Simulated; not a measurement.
**Run report: AlGaAs₂, geometry relaxation (part 1 of 2)**

The run: geometry relaxation of AlGaAs₂ (8 atoms in the cell). Method and program: DFT PBEsol, scalar-relativistic, plane waves, PAW, no spin polarisation.

The structure derives from a Materials Project entry. It belongs to a series of runs on one base structure; here: all As atoms moved 0.04 A in one direction; relaxed back. Figures and captions count atoms from 1; the log counts them from 0 in places.

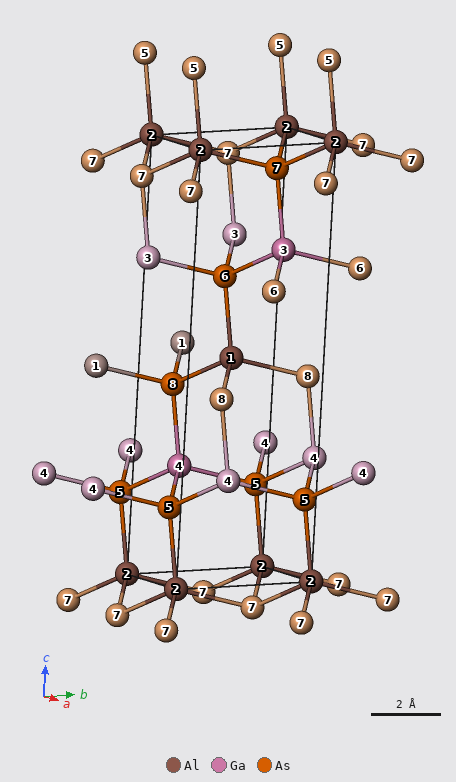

Fig. 1: The starting structure (ball-and-stick view of the cell of the calculation, seen slightly off an axis; neighbours outside the cell are drawn fainter; atoms are numbered from 1 in the order of the input). An atom can appear more than once, as a periodic image. Near neighbours in the periodic cell (some may lie outside the picture): Al has 4 As at 2.42 to 2.47 Å; Ga has 4 As at 2.42 to 2.48 Å; As has 1 Al at 2.42 Å and 3 Ga at 2.46 to 2.48 Å; As has 3 Al at 2.46 to 2.47 Å and 1 Ga at 2.42 Å.

**Results in brief**

```csv
quantity,value
outcome,converged
space group (tolerance 0.01 Å),Cm (8) → R3m (160)
electrons treated,92
free energy,−27790.5436 eV
Fermi energy,7.505 eV
gap on the k-point mesh,0.82 eV
pressure,0.00 GPa
final volume,182.10 Å³
largest force (length of the vector) at the end,0.002 eV/Å
final cell,"a = 4.010 Å, b = 4.010 Å, c = 13.279 Å, α = 81.31°, β = 81.32°, γ = 60.00°"
hardware,"2 threads of Arm Neoverse V2, 24 GiB of memory available, shared host"
wall time,6.4 min (CPU time 13 min)
peak memory,1.2 GiB
```

**Input**
```yaml
crystal:
  lattice:
    - [2.0042694191, -3.4714964659, 0.0]
    - [4.0085388381, 0.0, 0.0]
    - [2.0042694191, -1.1571654886, 13.088617503]
  atoms:
    - { symbol: Al, position: [0.5012133976, 0.4984778074, 0.5011224424] }
    - { symbol: Al, position: [0.0012133976, -0.0015221926, 1.0011224424] }
    - { symbol: Ga, position: [0.7510322432, 0.748296653, 0.7516659057] }
    - { symbol: Ga, position: [0.2510322432, 0.248296653, 0.2516659057] }
    - { symbol: As, position: [0.9364002957, 0.9391358859, 0.1860364777] }
    - { symbol: As, position: [0.4364002957, 0.4391358859, 0.6860364777] }
    - { symbol: As, position: [0.6863535635, 0.6890891537, 0.9361766742] }
    - { symbol: As, position: [0.1863535635, 0.1890891537, 0.4361766742] }
basis:
  ecutwfc: 420
kpoints:
  mp_grid: { grid: [6, 6, 8] }
hamiltonian:
  xc: pbesol
scf:
  occupations: { method: gaussian, width: 0.05 }
output:
  forces: true
  stress: true
  eigenvalues: true
  write_density: true
  write_potential: true
  elf: true
  volumetric_format: npy
relax:
  adjacent_minimum: "off"
  f_tol: 0.01
  max_steps: 80
  cell: { stress_tol: 0.1 }
```

Launched with:
```bash
dft run input.yaml --threads 2 --pin off --max-ram 5120MiB --backend cpu --events-out ev --progress --plain --runs-dir out
```

**The program's output**
```
Engine: dft, aarch64-unknown-linux-gnu
Pseudopotentials: kind: paw
Pseudopotential: Al, paw, valence charge 3, recommended cutoff 420 eV (normal), Al.paw
Pseudopotential: Ga, paw, valence charge 13, recommended cutoff 420 eV (normal), Ga.paw
Pseudopotential: As, paw, valence charge 15, recommended cutoff 420 eV (normal), As.paw
Functional definition: PBEsol
  exchange = pbesol_x
  correlation = pbesol_c
Crystal: 8 atoms, lattice volume = 182.136 Å³
Basis set: ecut = 420 eV, 3571 PW (Γ), exchange–correlation on 54×54×180 points (8 copies of the dense FFT grid, shifted against one another)
Bands: 56, of which v1, the nominal top of the filled ones, is band 46 counted from 1 (45 counted from 0)
Symmetry: 2 space group operations
Space group: P1 (ITA 1), of the structure as read, at distance tolerance 5.7e-5 Å
k-points: 148 of 288 (time reversal used)
Non-local potential: Al, projectors of the file, l = 0: 2, l = 1: 2, l = 2: 1
Non-local potential: Ga, projectors of the file, l = 0: 2, l = 1: 2, l = 2: 3, l = 3: 1
Non-local potential: As, projectors of the file, l = 0: 2, l = 1: 2, l = 2: 3, l = 3: 1
PAW form: soft (Blöchl's): semilocal exchange-correlation on the pseudo side does not see the compensation charge
PAW frozen core: Al, regenerated for the run's functional, and the local potential with it (the file was generated under x = pbe(κ = 0.804, μ = 0.2195149727645171), c = pbe(β = 0.06672455060314922))
PAW frozen core: Ga, regenerated for the run's functional, and the local potential with it (the file was generated under x = pbe(κ = 0.804, μ = 0.2195149727645171), c = pbe(β = 0.06672455060314922))
PAW frozen core: As, regenerated for the run's functional, and the local potential with it (the file was generated under x = pbe(κ = 0.804, μ = 0.2195149727645171), c = pbe(β = 0.06672455060314922))
PAW one-centre angular grid: Al, 110 points (default); XC on 64 Gauss nodes
PAW one-centre angular grid: Ga, 590 points (default); XC on 64 Gauss nodes
PAW one-centre angular grid: As, 590 points (default); XC on 64 Gauss nodes
Initial density: superposition of atomic densities (neutral atoms: chi_scale 0, normalization atom), corrected by the library's trained network
Initial wavefunctions: pseudopotential atomic-orbital guess
Functional: x = pbesol(κ = 0.804, μ = 0.12345679012345678), c = pbesol(β = 0.046)
SCF iter   1: F=—  HF=-27790.524105 eV  |F-HF|=—  |Δ(HF+E_count)|=         —  Δρ=2.82e-3  dr2=2.82e-2  ethr=1.77e-3  ⟨swp⟩=6.6  Hψ=32090  notcnv=0  defer=39
preconditioner: auto → Resta (q_TF=auto, 2.435 Å⁻¹)  ε∞=3.5  [insulator: Δε(μ)=0.726 eV  Ē_g=12.480 eV  σ=0.050 eV  W_gap=1.00  n_scr=52 (ndim 8)  ℏωp=19.8 eV  f_vac=0.039  D(μ)=0.00/eV (n_scr^D=0)  ε∞_Penn≈3.5]
SCF iter   2: F=—  HF=-27790.514080 eV  |F-HF|=—  |Δ(HF+E_count)|=   1.00e-2  Δρ=1.56e-3  dr2=7.50e-3  ethr=3.06e-5  ⟨swp⟩=2.9  Hψ=16478  notcnv=0  defer=171
SCF iter   3: F=—  HF=-27790.513069 eV  |F-HF|=—  |Δ(HF+E_count)|=   1.01e-3  Δρ=5.74e-4  dr2=8.76e-4  ethr=8.16e-6  ⟨swp⟩=2.0  Hψ=11601  notcnv=0  defer=171
SCF iter   4: F=—  HF=-27790.513009 eV  |F-HF|=—  |Δ(HF+E_count)|=   5.98e-5  Δρ=2.36e-4  dr2=1.47e-4  ethr=9.52e-7  ⟨swp⟩=2.0  Hψ=11603  notcnv=0  defer=171
SCF iter   5: F=—  HF=-27790.512988 eV  |F-HF|=—  |Δ(HF+E_count)|=   2.08e-5  Δρ=1.08e-4  dr2=1.90e-5  ethr=1.59e-7  ⟨swp⟩=2.0  Hψ=11603  notcnv=0  defer=171
SCF iter   6: F=—  HF=-27790.512948 eV  |F-HF|=—  |Δ(HF+E_count)|=   3.99e-5  Δρ=1.68e-5  dr2=5.22e-7  ethr=2.07e-8  ⟨swp⟩=2.0  Hψ=11603  notcnv=0  defer=171
SCF iter   7: F=-27790.512949 eV  HF=-27790.512949 eV  |F-HF|=3.02e-8  |Δ(HF+E_count)|=   5.93e-7  Δρ=5.08e-6  dr2=4.69e-8  ethr=1.09e-10  ⟨swp⟩=13.1  Hψ=73662  notcnv=0
SCF 1 converged in 7 iterations: F = -27790.512949 eV  dr2 = 4.69e-8
  greatest PAW one-centre occupation: 0.999 electrons in one spin orbital (limit 2), on the As atom at site 5 (counted from 0), in its partial waves of l = 2
relax step   1: F+E_penalty+E_count = -27790.51294901 eV  Δ(F+E_penalty+E_count) = +0.000e0 eV  max|allowed force component| = 3.833e-1 eV/Å  Δτ_max = 0.0000 Å  P = +0.026 GPa  Ω = 182.136 Å³  (7 SCF iters, dr2 threshold 1.00e-7 eV, accepted)
Crystal: 8 atoms, lattice volume = 182.013 Å³
Basis set: ecut = 420 eV, 3577 PW (Γ), exchange–correlation on 54×54×180 points (8 copies of the dense FFT grid, shifted against one another)
Initial density: handed on by an earlier stage of this run
Initial wavefunctions: those handed on with the density
iter 1 solved again at ethr=3.62e-6 eV; its pass at ethr=3.10e-3 eV (dr2=3.33e-3 eV) is discarded
SCF iter   1: F=—  HF=-27790.540501 eV  |F-HF|=—  |Δ(HF+E_count)|=         —  Δρ=2.03e-3  dr2=3.46e-3  ethr=3.62e-6  ⟨swp⟩=2.1  Hψ=37237  notcnv=0
preconditioner: auto → Resta (q_TF=auto, 2.435 Å⁻¹)  ε∞=3.5  [insulator: Δε(μ)=0.783 eV  Ē_g=12.496 eV  σ=0.050 eV  W_gap=1.00  n_scr=52 (ndim 8)  ℏωp=19.8 eV  f_vac=0.027  D(μ)=0.00/eV (n_scr^D=0)  ε∞_Penn≈3.5]
SCF iter   2: F=—  HF=-27790.539954 eV  |F-HF|=—  |Δ(HF+E_count)|=   5.46e-4  Δρ=1.05e-3  dr2=1.07e-3  ethr=3.62e-6  ⟨swp⟩=1.0  Hψ=8288  notcnv=0
SCF iter   3: F=—  HF=-27790.539785 eV  |F-HF|=—  |Δ(HF+E_count)|=   1.69e-4  Δρ=1.09e-4  dr2=2.90e-5  ethr=1.16e-6  ⟨swp⟩=2.0  Hψ=11217  notcnv=0
SCF iter   4: F=—  HF=-27790.539732 eV  |F-HF|=—  |Δ(HF+E_count)|=   5.34e-5  Δρ=5.82e-5  dr2=5.23e-6  ethr=3.15e-8  ⟨swp⟩=2.0  Hψ=15096  notcnv=0
SCF iter   5: F=-27790.539728 eV  HF=-27790.539727 eV  |F-HF|=3.32e-7  |Δ(HF+E_count)|=   4.60e-6  Δρ=2.28e-5  dr2=6.56e-7  ethr=8.70e-10  ⟨swp⟩=8.4  Hψ=60646  notcnv=0
SCF 2 converged in 5 iterations: F = -27790.539728 eV  dr2 = 6.56e-7
relax step   2: F+E_penalty+E_count = -27790.53972779 eV  Δ(F+E_penalty+E_count) = -2.678e-2 eV  max|allowed force component| = 8.009e-2 eV/Å  Δτ_max = 0.0227 Å  P = +0.038 GPa  Ω = 182.013 Å³  energy of the carried Pulay correction = +2.226e-5 eV  (5 SCF iters, dr2 threshold 8.00e-7 eV, accepted)
Crystal: 8 atoms, lattice volume = 182.120 Å³
iter 1 solved again at ethr=4.89e-7 eV; its pass at ethr=3.10e-3 eV (dr2=4.50e-4 eV) is discarded
SCF iter   1: F=—  HF=-27790.543952 eV  |F-HF|=—  |Δ(HF+E_count)|=         —  Δρ=5.53e-4  dr2=8.50e-4  ethr=4.89e-7  ⟨swp⟩=2.6  Hψ=36431  notcnv=0
eigensolver tolerance schedule calibrated: the retry pair's looser diagonalisation under-reported the residual by θ = 0.47 (0.12/decade); ethr = c·dr2/N_el runs at the constant in force after the calibration composes with the one it found (an armed cap, an earlier calibration), c = 6.5e-2
preconditioner: auto → Resta (q_TF=auto, 2.435 Å⁻¹)  ε∞=3.5  [insulator: Δε(μ)=0.818 eV  Ē_g=12.489 eV  σ=0.050 eV  W_gap=1.00  n_scr=52 (ndim 8)  ℏωp=19.8 eV  f_vac=0.027  D(μ)=0.00/eV (n_scr^D=0)  ε∞_Penn≈3.5]
SCF iter   2: F=—  HF=-27790.543720 eV  |F-HF|=—  |Δ(HF+E_count)|=   2.32e-4  Δρ=3.00e-4  dr2=2.50e-4  ethr=4.89e-7  ⟨swp⟩=2.0  Hψ=10360  notcnv=0
SCF iter   3: F=—  HF=-27790.543552 eV  |F-HF|=—  |Δ(HF+E_count)|=   1.68e-4  Δρ=3.17e-5  dr2=2.16e-6  ethr=1.77e-7  ⟨swp⟩=2.0  Hψ=10639  notcnv=0
SCF iter   4: F=—  HF=-27790.543552 eV  |F-HF|=—  |Δ(HF+E_count)|=   1.28e-7  Δρ=2.45e-5  dr2=8.04e-7  ethr=5.67e-10  ⟨swp⟩=10.6  Hψ=70431  notcnv=0
SCF iter   5: F=-27790.543551 eV  HF=-27790.543551 eV  |F-HF|=1.28e-8  |Δ(HF+E_count)|=   9.12e-7  Δρ=5.27e-6  dr2=5.37e-8  ethr=5.67e-10  ⟨swp⟩=9.3  Hψ=67274  notcnv=0
SCF 3 converged in 5 iterations: F = -27790.543551 eV  dr2 = 5.37e-8
relax step   3: F+E_penalty+E_count = -27790.54355097 eV  Δ(F+E_penalty+E_count) = -3.823e-3 eV  max|allowed force component| = 1.833e-2 eV/Å  Δτ_max = 0.0032 Å  P = -0.008 GPa  Ω = 182.120 Å³  energy of the carried Pulay correction = +2.972e-6 eV  (5 SCF iters, dr2 threshold 8.00e-7 eV, accepted)
Crystal: 8 atoms, lattice volume = 182.102 Å³
iter 1 solved again at ethr=1.94e-8 eV; its pass at ethr=3.10e-3 eV (dr2=1.79e-5 eV) is discarded
SCF iter   1: F=—  HF=-27790.543711 eV  |F-HF|=—  |Δ(HF+E_count)|=         —  Δρ=9.95e-5  dr2=2.18e-5  ethr=1.94e-8  ⟨swp⟩=2.2  Hψ=35016  notcnv=0
preconditioner: auto → Resta (q_TF=auto, 2.435 Å⁻¹)  ε∞=3.5  [insulator: Δε(μ)=0.815 eV  Ē_g=12.491 eV  σ=0.050 eV  W_gap=1.00  n_scr=52 (ndim 8)  ℏωp=19.8 eV  f_vac=0.027  D(μ)=0.00/eV (n_scr^D=0)  ε∞_Penn≈3.5]
SCF iter   2: F=—  HF=-27790.543636 eV  |F-HF|=—  |Δ(HF+E_count)|=   7.50e-5  Δρ=4.68e-5  dr2=3.43e-6  ethr=1.94e-8  ⟨swp⟩=2.0  Hψ=9572  notcnv=0
SCF iter   3: F=—  HF=-27790.543636 eV  |F-HF|=—  |Δ(HF+E_count)|=   6.75e-7  Δρ=1.15e-5  dr2=2.47e-7  ethr=3.73e-9  ⟨swp⟩=2.0  Hψ=12104  notcnv=0
SCF iter   4: F=—  HF=-27790.543636 eV  |F-HF|=—  |Δ(HF+E_count)|=   7.29e-9  Δρ=4.41e-6  dr2=3.45e-8  ethr=2.69e-10  ⟨swp⟩=2.0  Hψ=13616  notcnv=0
SCF iter   5: F=-27790.543636 eV  HF=-27790.543636 eV  |F-HF|=4.40e-10  |Δ(HF+E_count)|=   2.53e-8  Δρ=1.61e-6  dr2=4.83e-9  ethr=2.28e-11  ⟨swp⟩=7.2  Hψ=46824  notcnv=0
SCF 4 converged in 5 iterations: F = -27790.543636 eV  dr2 = 4.83e-9
relax step   4: F+E_penalty+E_count = -27790.54363556 eV  Δ(F+E_penalty+E_count) = -8.459e-5 eV  max|allowed force component| = 2.216e-3 eV/Å  Δτ_max = 0.0013 Å  P = -0.002 GPa  Ω = 182.102 Å³  energy of the carried Pulay correction = +6.234e-6 eV  (5 SCF iters, dr2 threshold 2.10e-8 eV, accepted)
Initial wavefunctions: pseudopotential atomic-orbital guess (no wavefunctions were taken with the density)
iter 1 solved again at ethr=2.20e-7 eV; its pass at ethr=3.10e-3 eV (dr2=2.02e-4 eV) is discarded
SCF iter   1: F=—  HF=-27790.543688 eV  |F-HF|=—  |Δ(HF+E_count)|=         —  Δρ=2.08e-6  dr2=9.07e-9  ethr=2.20e-7  ⟨swp⟩=2.7  Hψ=49683  notcnv=0
eigensolver tolerance schedule: the retry pair's looser diagonalisation over-reported the residual by 22315.96 of it (diagonalisation noise at an unbounded share of the residual, at the tolerance the schedule requests for it); recorded, not acted on — ethr = c·dr2/N_el stays at c = 1.0e-1
preconditioner: auto → Resta (q_TF=auto, 2.435 Å⁻¹)  ε∞=3.5  [insulator: Δε(μ)=0.815 eV  Ē_g=12.490 eV  σ=0.050 eV  W_gap=1.00  n_scr=52 (ndim 8)  ℏωp=19.8 eV  f_vac=0.027  D(μ)=0.00/eV (n_scr^D=0)  ε∞_Penn≈3.5]
SCF iter   2: F=—  HF=-27790.543631 eV  |F-HF|=—  |Δ(HF+E_count)|=   5.74e-5  Δρ=1.33e-6  dr2=4.24e-9  ethr=9.86e-12  ⟨swp⟩=3.0  Hψ=18916  notcnv=0
SCF iter   3: F=—  HF=-27790.543631 eV  |F-HF|=—  |Δ(HF+E_count)|=  2.66e-10  Δρ=7.64e-7  dr2=1.37e-9  ethr=4.61e-12  ⟨swp⟩=2.4  Hψ=12129  notcnv=0
SCF iter   4: F=-27790.543631 eV  HF=-27790.543631 eV  |F-HF|=1.82e-10  |Δ(HF+E_count)|=  4.55e-10  Δρ=2.64e-7  dr2=1.67e-10  ethr=1.00e-12  ⟨swp⟩=4.8  Hψ=43408  notcnv=0
SCF 5 converged in 4 iterations: F = -27790.543631 eV  dr2 = 1.67e-10
relax step   5: F+E_penalty+E_count = -27790.54363058 eV  Δ(F+E_penalty+E_count) = +4.975e-6 eV  max|allowed force component| = 2.199e-3 eV/Å  Δτ_max = 0.0000 Å  P = -0.002 GPa  Ω = 182.102 Å³  stress off target by 5.72e-3 GPa  SCF on the basis re-selected at this cell (its energy is not comparable with the rows above)  (4 SCF iters)
```

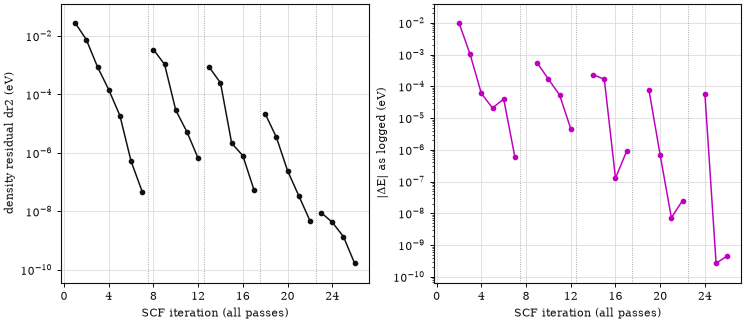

Fig. 2: Convergence of the self-consistent field: density residual dr2 and size of the energy change against the SCF iteration. The dotted lines part the SCF passes of the relaxation: geometry steps, rejected trials and re-solves on a re-selected basis. The 5 passes take 4 to 7 iterations each, 26 in all.

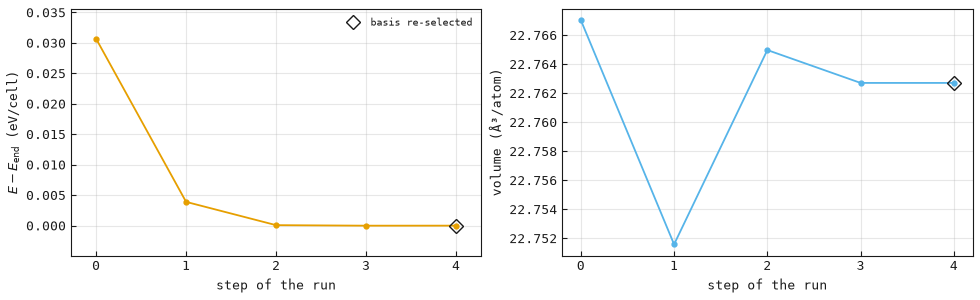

Fig. 3: Progress of the relaxation, step by step (the first geometry is step 0 here and step 1 in the log).

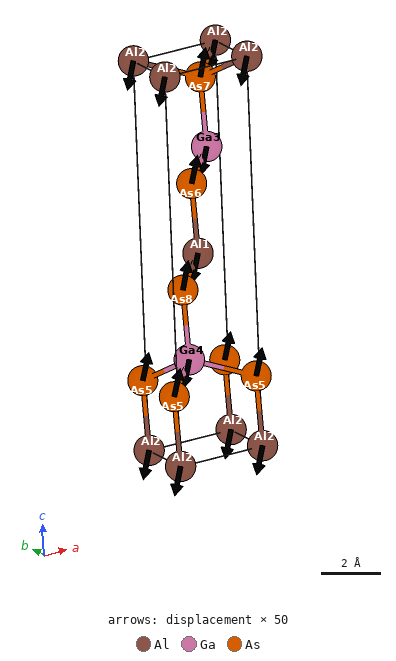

Fig. 4: The starting structure with the displacements as black arrows, magnified 50 times (ball-and-stick view of the cell of the calculation, seen slightly off an axis). The energy falls by 30.7 meV per cell of the calculation in 3 geometry steps. Largest force component: 0.38 eV/Å at the start, 0.0022 eV/Å at the end. The pressure goes from 0.03 to 0.00 GPa. The largest moves relative to the cell, 0.021 Å, are those of Al1, Al2, As7 and As8. Largest moves by element: Al 0.021 Å, As 0.021 Å, Ga 0.020 Å. The drawn cell changes at constant volume: a = b 4.009 → 4.010 Å (0.0 %), c 13.292 → 13.279 Å (−0.1 %). Distances before and after: Ga3–As7 2.415 → 2.453 Å, Al1–As6 2.420 → 2.458 Å, Ga3–As6 2.476 → 2.456 Å, Al1–As8 2.468 → 2.452 Å. The space group (tolerance 0.01 Å) goes from Cm (No. 8) to R3m (No. 160). A last SCF at the same geometry on a re-selected plane-wave basis shifts the energy by +0.0 meV per cell of the calculation. (Atoms are counted from 1 in the order of the input.)
